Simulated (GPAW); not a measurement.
Consider As on a P site in P.

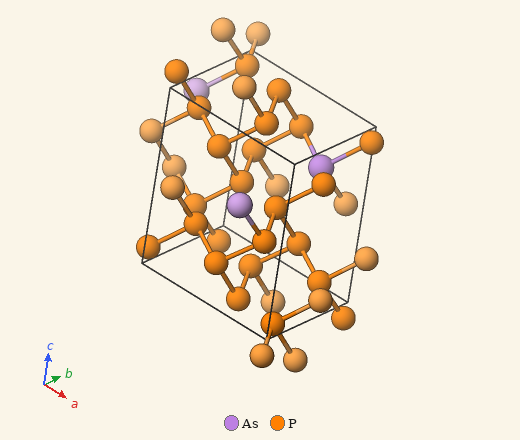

The structure (arsenic purple, phosphorus orange). Some periodic images of atoms are drawn too.

```cif
data_structure
_symmetry_space_group_name_H-M 'P 1'
_symmetry_Int_Tables_number 1
_cell_length_a 7.0290
_cell_length_b 7.0290
_cell_length_c 7.2267
_cell_angle_alpha 67.755
_cell_angle_beta 112.245
_cell_angle_gamma 102.924
_cell_volume 304.53
loop_
_atom_site_label
_atom_site_type_symbol
_atom_site_fract_x
_atom_site_fract_y
_atom_site_fract_z
_atom_site_occupancy
As1 As 0.74336 0.82390 0.69364 1
P2 P 0.24056 0.33726 0.69888 1
P3 P 0.99408 0.58922 0.20044 1
P4 P 0.49180 0.09083 0.19779 1
P5 P 0.71332 0.36655 0.54984 1
P6 P 0.20836 0.86682 0.55080 1
P7 P 0.96415 0.11575 0.05191 1
P8 P 0.45931 0.61503 0.05358 1
P9 P 0.50140 0.91128 0.80328 1
P10 P 0.00808 0.41128 0.80127 1
P11 P 0.75720 0.66353 0.29993 1
P12 P 0.25839 0.16311 0.30326 1
P13 P 0.53412 0.38484 0.94776 1
P14 P 0.04957 0.88416 0.95720 1
P15 P 0.79011 0.14330 0.43872 1
P16 P 0.28616 0.63321 0.45174 1
```

Absorber: atom 1, with 2 P at 2.35 Å and 1 P at 2.40 Å (distorted pyramidal; the defect atom itself). Method: GPAW, PBE, excited-electron core hole (neutral cell), 16-atom cell with 7.0 Å between holes, 2×2×2 k points, dipole transitions, Gaussian full width 2.14 eV up to 4 eV, rising linearly to 3.5 eV at 25 eV.

**Question.** Predict the near-edge structure at the As K edge.

Main maxima up to 22 eV above the zero (height): 1.6 eV (2.26), 13.6 eV (0.93) and 19.4 eV (0.91). A K edge sees empty p states on the absorber. 

The As K spectrum (energy from the bottom of the conduction band, which holds the excited electron; intensity scaled to a mean of 1 over the first 20 eV):

| E (eV) | isotropic | ε ∥ x | ε ∥ y | ε ∥ z |
| --- | --- | --- | --- | --- |
| -2.0 | 0.03 | 0.04 | 0.03 | 0.02 |
| -0.5 | 0.68 | 0.80 | 0.64 | 0.60 |
| 1.0 | 2.12 | 2.34 | 1.88 | 2.13 |
| 2.5 | 1.89 | 2.07 | 1.58 | 2.01 |
| 4.0 | 1.02 | 0.92 | 1.07 | 1.08 |
| 5.5 | 0.78 | 0.81 | 0.75 | 0.78 |
| 7.0 | 0.75 | 0.74 | 0.75 | 0.76 |
| 8.5 | 0.66 | 0.65 | 0.63 | 0.70 |
| 10.0 | 0.65 | 0.62 | 0.72 | 0.61 |
| 11.5 | 0.80 | 0.80 | 0.91 | 0.70 |
| 13.0 | 0.92 | 0.94 | 0.95 | 0.85 |
| 14.5 | 0.91 | 0.95 | 0.82 | 0.96 |
| 16.0 | 0.82 | 0.78 | 0.72 | 0.96 |
| 17.5 | 0.83 | 0.83 | 0.82 | 0.85 |
| 19.0 | 0.90 | 0.96 | 0.92 | 0.82 |
| 20.5 | 0.88 | 0.90 | 0.87 | 0.86 |
| 22.0 | 0.80 | 0.80 | 0.81 | 0.78 |

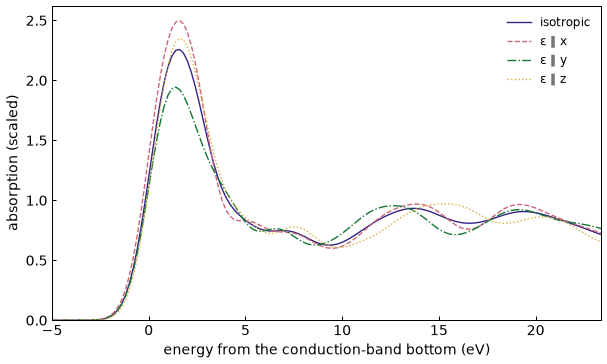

The As K edge.

The script folds with a Gaussian, whereas the core hole's own line is a Lorentzian, so the onset is too steep and the first peak too high. In so small a cell the defects form an ordered array, and no site is far from one. The mesh is coarse (0.50 Å⁻¹ between points), so small maxima may be mesh ripples.

Wall times of the underlying runs (GPAW, PBE, AsP15, 16 atoms, k-mesh 2×2×2, cutoff 400 eV), all on 4 MPI ranks of Arm Neoverse V2, shared host:

| run | spectrum's k-mesh | empty bands | core hole | wall time |
| --- | --- | --- | --- | --- |
| SCF | – | – | – | 18 s |
| core-level spectrum | 2×2×2 | 143 | XCH | 74 s |

[Banner, clock and machine lines of the logs are left out without a mark of their own.]

[Logs are printed without paths, hosts, clocks, repeated set-up lines and the standing remarks that a program may print on its own settings, such as how far it seeks lower states.]

[Hosts, paths, dates, database ids (printed as entryN), source tags and the programs' standing remarks are cut or masked in the printed files.]

[Lists of maxima count a maximum above −3 eV only where it reaches 4 % of the highest in the window and stands out from its surroundings by 2 % of it (1.5 % where it reaches 55 %); shoulders and weaker maxima are passed over, and of the rest the first, up to two pre-edge ones and the few strongest are named.]
